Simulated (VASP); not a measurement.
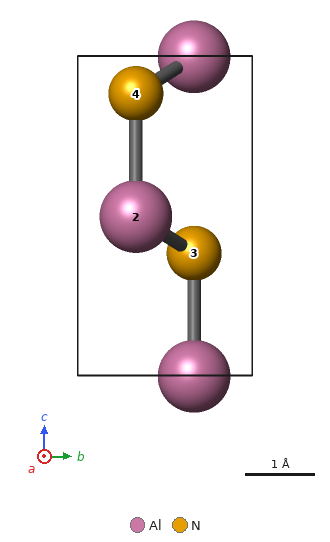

The structure as given in the input (ball-and-stick view of the cell of the calculation, along the a axis; atoms are numbered from 1 in the order of the input). Near neighbours in the crystal (not all of them lie inside the picture): Al has 4 N at 1.80 to 1.81 Å; N has 4 Al at 1.80 to 1.81 Å.

Geometry relaxation, with input and output: AlN (part 1 of 2)

- system: AlN (4 atoms in the cell)
- method: Kohn-Sham DFT of a periodic cell, PBE, VASP PAW PBE potentials, recommended, no spin polarisation (VASP 6.6.1)

The structure derives from an entry of the Crystallography Open Database. It belongs to a series of runs on one base structure; here: volume × 0.840.

## INCAR
```
SYSTEM = AlN
PREC = Accurate ; ENCUT = 600
EDIFF = 1E-7 ; ISMEAR = 0
SIGMA = 0.05 ; LREAL = .False.
LASPH = .True. ; NELM = 60
ALGO = Fast ; ISIF = 4
LWAVE = .False. ; LCHARG = .False.
GGA = PE ; IBRION = 2
NSW = 60 ; EDIFFG = -0.01
```

## KPOINTS
```
regular mesh
0
Gamma
  10 10 6
  0 0 0
```

## POSCAR
```
AlN
1.0
    2.9651660305      0.0000000000      0.0000000000
   -1.4825830153      2.5679091089      0.0000000000
    0.0000000000      0.0000000000      4.6974790743
Al N
2 2
Direct
    0.3333333333      0.6666666667     -0.0025316564
    0.6666666667      0.3333333333      0.4974683436
    0.3333333333      0.6666666667      0.3825316564
    0.6666666667      0.3333333333      0.8825316564
```

Machine: 1 thread of Intel Xeon (Sapphire Rapids), 256 GiB of memory available, shared host.

Command:
```bash
cat potpaw_PBE.64/Al/POTCAR potpaw_PBE.64/N/POTCAR > POTCAR
mpirun -np 1 vasp_std > vasp.out
```

## OSZICAR
```
N       E                     dE             d eps       ncg     rms          rms(c)
DAV:   1     0.641832749652E+02    0.64183E+02   -0.86272E+03  1344   0.137E+03
DAV:   2    -0.299160525297E+02   -0.94099E+02   -0.86082E+02  1952   0.263E+02
DAV:   3    -0.343366354206E+02   -0.44206E+01   -0.43934E+01  1752   0.603E+01
DAV:   4    -0.343700187070E+02   -0.33383E-01   -0.33377E-01  1544   0.608E+00
DAV:   5    -0.343704121653E+02   -0.39346E-03   -0.39345E-03  1708   0.654E-01    0.134E+01
RMM:   6    -0.288498122829E+02    0.55206E+01   -0.14594E+01  1344   0.295E+01    0.476E+00
RMM:   7    -0.289449372953E+02   -0.95125E-01   -0.32418E+00  1344   0.169E+01    0.316E+00
RMM:   8    -0.289333997621E+02    0.11538E-01   -0.24941E-01  1344   0.501E+00    0.738E-01
RMM:   9    -0.289229966038E+02    0.10403E-01   -0.24125E-02  1344   0.145E+00    0.465E-01
RMM:  10    -0.289210211853E+02    0.19754E-02   -0.12805E-02  1344   0.866E-01    0.236E-01
RMM:  11    -0.289223803100E+02   -0.13591E-02   -0.24708E-03  1344   0.716E-01    0.237E-01
RMM:  12    -0.289213033864E+02    0.10769E-02   -0.31015E-03  1344   0.490E-01    0.716E-02
RMM:  13    -0.289213426502E+02   -0.39264E-04   -0.80128E-04  1344   0.259E-01    0.282E-02
RMM:  14    -0.289213508717E+02   -0.82216E-05   -0.75732E-05  1344   0.107E-01    0.183E-02
RMM:  15    -0.289213544042E+02   -0.35325E-05   -0.30545E-05  1344   0.397E-02    0.224E-02
RMM:  16    -0.289213526762E+02    0.17280E-05   -0.66684E-06  1344   0.232E-02    0.608E-03
RMM:  17    -0.289213526803E+02   -0.41505E-08   -0.74194E-07  1205   0.871E-03
   1 F= -.28921353E+02 E0= -.28921353E+02  d E =-.289214E+02
       N       E                     dE             d eps       ncg     rms          rms(c)
DAV:   1    -0.289222915255E+02   -0.93885E-03   -0.43723E-02  1704   0.202E+00    0.982E-02
RMM:   2    -0.289221001836E+02    0.19134E-03   -0.31953E-04  1344   0.185E-01    0.555E-02
RMM:   3    -0.289219990004E+02    0.10118E-03   -0.17059E-04  1344   0.113E-01    0.326E-03
RMM:   4    -0.289220005182E+02   -0.15178E-05   -0.14692E-05  1344   0.377E-02    0.317E-03
RMM:   5    -0.289220007482E+02   -0.22997E-06   -0.19056E-06  1344   0.137E-02    0.589E-04
RMM:   6    -0.289220007809E+02   -0.32741E-07   -0.44748E-07  1108   0.592E-03
   2 F= -.28922001E+02 E0= -.28922001E+02  d E =-.648101E-03
       N       E                     dE             d eps       ncg     rms          rms(c)
DAV:   1    -0.289234314847E+02   -0.14307E-02   -0.15723E-01  1344   0.382E+00    0.186E-01
RMM:   2    -0.289227486912E+02    0.68279E-03   -0.11304E-03  1344   0.351E-01    0.105E-01
RMM:   3    -0.289223862921E+02    0.36240E-03   -0.60547E-04  1344   0.214E-01    0.609E-03
RMM:   4    -0.289223916907E+02   -0.53986E-05   -0.51448E-05  1344   0.710E-02    0.599E-03
RMM:   5    -0.289223924713E+02   -0.78062E-06   -0.66265E-06  1344   0.257E-02    0.118E-03
RMM:   6    -0.289223926031E+02   -0.13180E-06   -0.15403E-06  1339   0.111E-02    0.163E-03
RMM:   7    -0.289223926458E+02   -0.42720E-07   -0.30778E-07  1035   0.512E-03
   3 F= -.28922393E+02 E0= -.28922393E+02  d E =-.103997E-02
       N       E                     dE             d eps       ncg     rms          rms(c)
DAV:   1    -0.289225431393E+02   -0.15054E-03   -0.47586E-02  1344   0.204E+00    0.346E-02
RMM:   2    -0.289225681217E+02   -0.24982E-04   -0.55339E-04  1344   0.229E-01    0.201E-02
RMM:   3    -0.289225557130E+02    0.12409E-04   -0.59494E-05  1344   0.862E-02    0.652E-03
RMM:   4    -0.289225557066E+02    0.64338E-08   -0.84637E-06  1344   0.309E-02    0.366E-03
RMM:   5    -0.289225559123E+02   -0.20570E-06   -0.11864E-06  1293   0.117E-02    0.892E-04
RMM:   6    -0.289225559030E+02    0.92616E-08   -0.31935E-07  1055   0.552E-03
   4 F= -.28922556E+02 E0= -.28922556E+02  d E =-.163257E-03
       N       E                     dE             d eps       ncg     rms          rms(c)
DAV:   1    -0.289225649512E+02   -0.90389E-05   -0.17429E-03  1448   0.390E-01    0.669E-03
RMM:   2    -0.289225659337E+02   -0.98251E-06   -0.20061E-05  1344   0.435E-02    0.384E-03
RMM:   3    -0.289225655165E+02    0.41721E-06   -0.21205E-06  1344   0.162E-02    0.116E-03
RMM:   4    -0.289225655256E+02   -0.91009E-08   -0.28344E-07   974   0.569E-03
   5 F= -.28922566E+02 E0= -.28922566E+02  d E =-.172880E-03
```

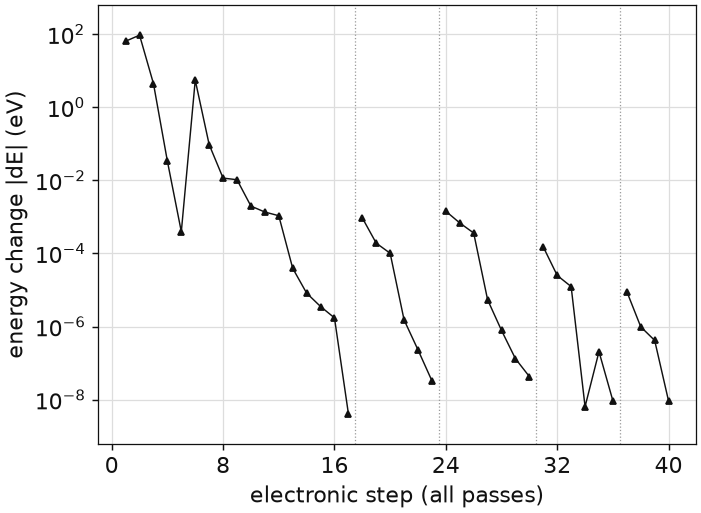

Convergence of the self-consistent field: energy change |dE| against the electronic step. Each stretch between dotted lines is the SCF of one geometry step of a relaxation. The 5 ionic steps take 4 to 17 electronic steps each. The density is held fixed in the first few steps, and dE rises again when its update begins.

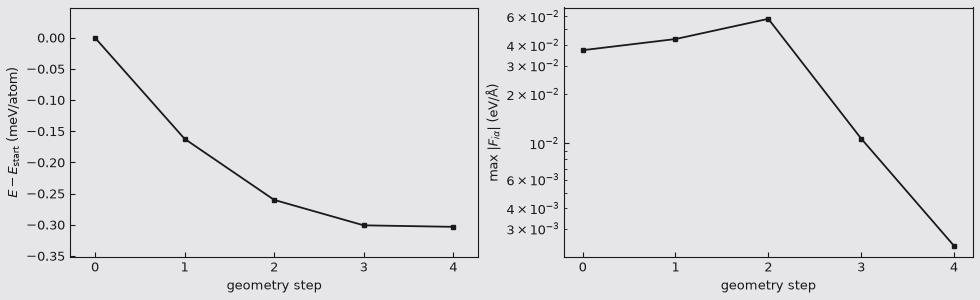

Progress of the relaxation, step by step (steps are counted from 0).

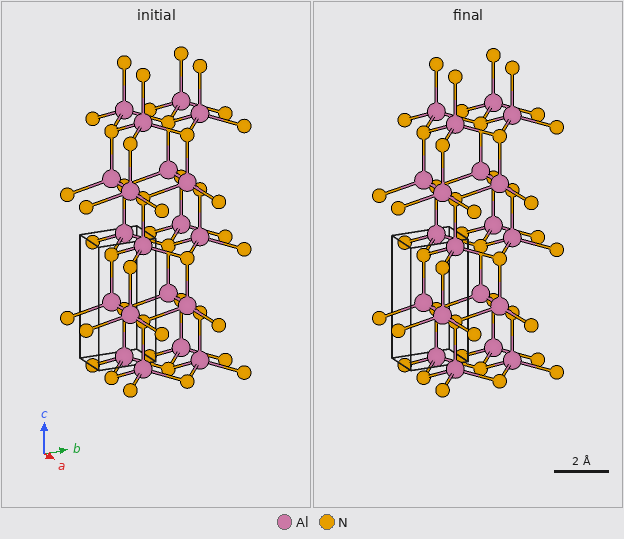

Before (left) and after (right) the relaxation, at one scale (ball-and-stick view of the cell of the calculation, repeated 2 × 2 × 2, with bonded neighbours outside it, seen slightly off an axis). The largest moves relative to the cell, 0.007 Å, are those of Al1, Al2, N3 and N4. Largest moves by element: N 0.007 Å, Al 0.007 Å. The drawn cell changes at constant volume: a = b 2.965 → 2.975 Å (+0.3 %), c 4.697 → 4.667 Å (−0.6 %). The space group stays P6_3mc (No. 186). After 4 geometry steps the energy has fallen by 0.3 meV per atom. Largest force component: 0.037 eV/Å at the start, 0.0024 eV/Å at the end. (Atoms are counted from 1 in the order of the input.)

## Parts of OUTCAR
```
SYSTEM = AlN
   PREC = Accurate
   ENCUT = 600
   EDIFF = 1E-7
   ISMEAR = 0
   LREAL = .False.
   LASPH = .True.
   NELM = 60
   ISIF = 4
   GGA = PE
   IBRION = 2
   NSW = 60
   EDIFFG = -0.01

 ion  position               nearest neighbor table
   1  0.333  0.667  0.997-   4 1.80   4 1.80   4 1.80   3 1.81   2 2.91   2 2.91   2 2.91   2 2.91
                             2 2.91   2 2.91
   2  0.667  0.333  0.497-   3 1.80   3 1.80   3 1.80   4 1.81   1 2.91   1 2.91   1 2.91   1 2.91
                             1 2.91   1 2.91
   3  0.333  0.667  0.383-   2 1.80   2 1.80   2 1.80   1 1.81
   4  0.667  0.333  0.883-   1 1.80   1 1.80   1 1.80   2 1.81

  LATTYP: Found a hexagonal cell.
 ALAT       =     2.9651660305
 C/A-ratio  =     1.5842212632

  Lattice vectors:

 A1 = (   2.9651660305,   0.0000000000,   0.0000000000)
 A2 = (  -1.4825830153,   2.5679091089,   0.0000000000)
 A3 = (   0.0000000000,   0.0000000000,   4.6974790743)

Analysis of symmetry for initial positions (statically):
=====================================================================
 Subroutine PRICEL returns:
 Original cell was already a primitive cell.

 Routine SETGRP: Setting up the symmetry group for a
 hexagonal supercell.

 Subroutine GETGRP returns: Found 12 space group operations
 (whereof  6 operations were pure point group operations)
 out of a pool of 24 trial point group operations.

The static configuration has the point symmetry C_3v.
 The point group associated with its full space group is C_6v.

Analysis of symmetry for dynamics (positions and initial velocities):
=====================================================================
 Subroutine PRICEL returns:
 Original cell was already a primitive cell.

 Routine SETGRP: Setting up the symmetry group for a
 hexagonal supercell.

 Subroutine GETGRP returns: Found 12 space group operations
 (whereof  6 operations were pure point group operations)
 out of a pool of 24 trial point group operations.

The dynamic configuration has the point symmetry C_3v.
 The point group associated with its full space group is C_6v.

 Subroutine INISYM returns: Found 12 space group operations
 (whereof  6 operations are pure point group operations),
 and found     1 'primitive' translations

----------------------------------------------------------------------------------------

                                     Primitive cell

  volume of cell :      35.7679

  direct lattice vectors                    reciprocal lattice vectors
     2.965166030  0.000000000  0.000000000     0.337249243  0.194710941  0.000000000
    -1.482583015  2.567909109  0.000000000     0.000000000  0.389421883  0.000000000
     0.000000000  0.000000000  4.697479074     0.000000000  0.000000000  0.212880139

  length of vectors
     2.965166030  2.965166031  4.697479074     0.389421883  0.389421883  0.212880139

  position of ions in fractional coordinates (direct lattice)
     0.333333333  0.666666667  0.997468344
     0.666666667  0.333333333  0.497468344
     0.333333333  0.666666667  0.382531656
     0.666666667  0.333333333  0.882531656

  ion indices of the primitive-cell ions
   primitive index   ion index
                 1           1
                 2           2
                 3           3
                 4           4

----------------------------------------------------------------------------------------

 KPOINTS: regular mesh

Automatic generation of k-mesh.
 Grid dimensions read from file:
 generate k-points for:   10   10    6

 Generating k-lattice:

  Cartesian coordinates                     Fractional coordinates (reciprocal lattice)
     0.033724924  0.019471094  0.000000000     0.100000000  0.000000000  0.000000000
     0.000000000  0.038942188  0.000000000     0.000000000  0.100000000  0.000000000
     0.000000000  0.000000000  0.035480023     0.000000000  0.000000000  0.166666667

  Length of vectors
     0.038942188  0.038942188  0.035480023

  Shift w.r.t. Gamma in fractional coordinates (k-lattice)
     0.000000000  0.000000000  0.000000000

 Subroutine IBZKPT returns following result:
 ===========================================

 Found     56 irreducible k-points:

 Following reciprocal coordinates:
            Coordinates               Weight
  0.000000  0.000000  0.000000      1.000000
  0.100000  0.000000  0.000000      6.000000
  0.200000  0.000000  0.000000      6.000000
  0.300000 -0.000000  0.000000      6.000000
  0.400000  0.000000  0.000000      6.000000
  0.500000  0.000000  0.000000      3.000000
  0.100000  0.100000  0.000000      6.000000
  0.200000  0.100000  0.000000     12.000000
  0.300000  0.100000  0.000000     12.000000
  0.400000  0.100000  0.000000     12.000000
  0.200000  0.200000  0.000000      6.000000
  0.300000  0.200000  0.000000     12.000000
  0.400000  0.200000  0.000000      6.000000
  0.300000  0.300000  0.000000      6.000000
  0.000000  0.000000  0.166667      2.000000
  0.100000  0.000000  0.166667     12.000000
  0.200000  0.000000  0.166667     12.000000
  0.300000 -0.000000  0.166667     12.000000
  0.400000  0.000000  0.166667     12.000000
  0.500000  0.000000  0.166667      6.000000
  0.100000  0.100000  0.166667     12.000000
  0.200000  0.100000  0.166667     24.000000
  0.300000  0.100000  0.166667     24.000000
  0.400000  0.100000  0.166667     24.000000
 [... further k-points ...]
   k-points           NKPTS =     56   k-points in BZ     NKDIM =     56   number of bands    NBANDS=     12
   number of dos      NEDOS =    301   number of ions     NIONS =      4
   total plane-waves  NPLWV =  23040
   dimension x,y,z NGX =    24 NGY =   24 NGZ =   40
   dimension x,y,z NGXF=    48 NGYF=   48 NGZF=   80
   ions per type =               2   2
   NGX,Y,Z   is equivalent  to a cutoff of  13.46, 13.46, 14.16 a.u.
   NGXF,Y,Z  is equivalent  to a cutoff of  26.91, 26.91, 28.31 a.u.
 SYSTEM =  AlN
   PREC   = accura    normal or accurate (medium, high low for compatibility)
   ISTART =      0    job   : 0-new  1-cont  2-samecut
   ICHARG =      2    charge: 1-file 2-atom 10-const
   ISPIN  =      1    spin polarized calculation?
   LNONCOLLINEAR =      F non collinear calculations
   LSORBIT =      F    spin-orbit coupling
   LASPH  =      T    aspherical Exc in radial PAW
   ENCUT  =  600.0 eV  44.10 Ry    6.64 a.u.   5.92  5.92  9.38*2*pi/ulx,y,z
   NELM   =     60;   NELMIN=  2; NELMDL= -5     # of ELM steps
   EDIFF  = 0.1E-06   stopping-criterion for ELM
   LREAL  =      F    real-space projection
   EDIFFG = -.1E-01   stopping-criterion for IOM
   NSW    =     60    number of steps for IOM
   IBRION =      2    ionic relax: 0-MD 1-quasi-New 2-CG
   NFREE  =      1    steps in history (QN), initial steepest desc. (CG)
   ISIF   =      4    stress and relaxation
   ISYM   =      2    0-nonsym 1-usesym 2-fastsym
   POTIM  = 0.5000    time-step for ionic-motion
   TEBEG  =    0.0;   TEEND  =   0.0 temperature during run
   PSTRESS=    0.0 pullay stress
   NELECT =      16.0000    total number of electrons
   NUPDOWN=      -1.0000    fix difference up-down
   EMIN   =  10.00;   EMAX   =-10.00  energy-range for DOS
   EFERMI =   0.00;   METHOD = LEGACY
   ISMEAR =     0;   SIGMA  =   0.05  broadening in eV -4-tet -1-fermi 0-gaus
   EFERMI_NEDOS =   21; number of points for ismear=-14 and -15
   IALGO  =     68    algorithm
   IMIX   =      4    mixing-type and parameters
     AMIX     =   0.40;   BMIX     =  1.00
     AMIX_MAG =   1.60;   BMIX_MAG =  1.00
  volume/ion in A,a.u.               =       8.94        60.34
  Fermi-wavevector in a.u.,A,eV,Ry     =   1.252036  2.366006 21.328430  1.567595
  Thomas-Fermi vector in A             =   2.385956
   LORBIT       =      0    0 simple, 1 ext, 2 COOP (PROOUT), +10 PAW based schemes
   GGA     = PE    functional components
   LHFCALC =     F    Hartree Fock is set to
   AEXX    =    0.0000 exact exchange contribution
   IVDW    =     0    specifies the selected vdW correction
   LEPSILON=     F    determine dielectric tensor
   LRPA    =     F    only Hartree local field effects (RPA)
 conjugate gradient relaxation of ions
 non-spin polarized calculation
 RMM-DIIS sequential band-by-band and
 Gauss-broadening in eV      SIGMA  =   0.05
  energy-cutoff  :      600.00
  volume of cell :       35.77
 maximum number of plane-waves:      1209
 NGX is ok and might be reduce to    24
   NGX = 11   NGY = 11   NGZ = 19

--------------------------------------- Ionic step        1  -------------------------------------------

 number of electron      16.0000003 magnetization

 Free energy of the ion-electron system (eV)
  ---------------------------------------------------
  ext. energy  EPLUGINS =         0.00000000
  ---------------------------------------------------
  free energy    TOTEN  =       -28.92135268 eV

  energy without entropy =      -28.92135268  energy(sigma->0) =      -28.92135268

------------------------ aborting loop because EDIFF is reached ----------------------------------------
```

The PBE cell relaxation behind this (4 atoms in its input) took 45 s of wall time on one MPI rank of Intel Xeon Platinum 8488C (Sapphire Rapids). The machine was shared with other jobs, which can slow a run.
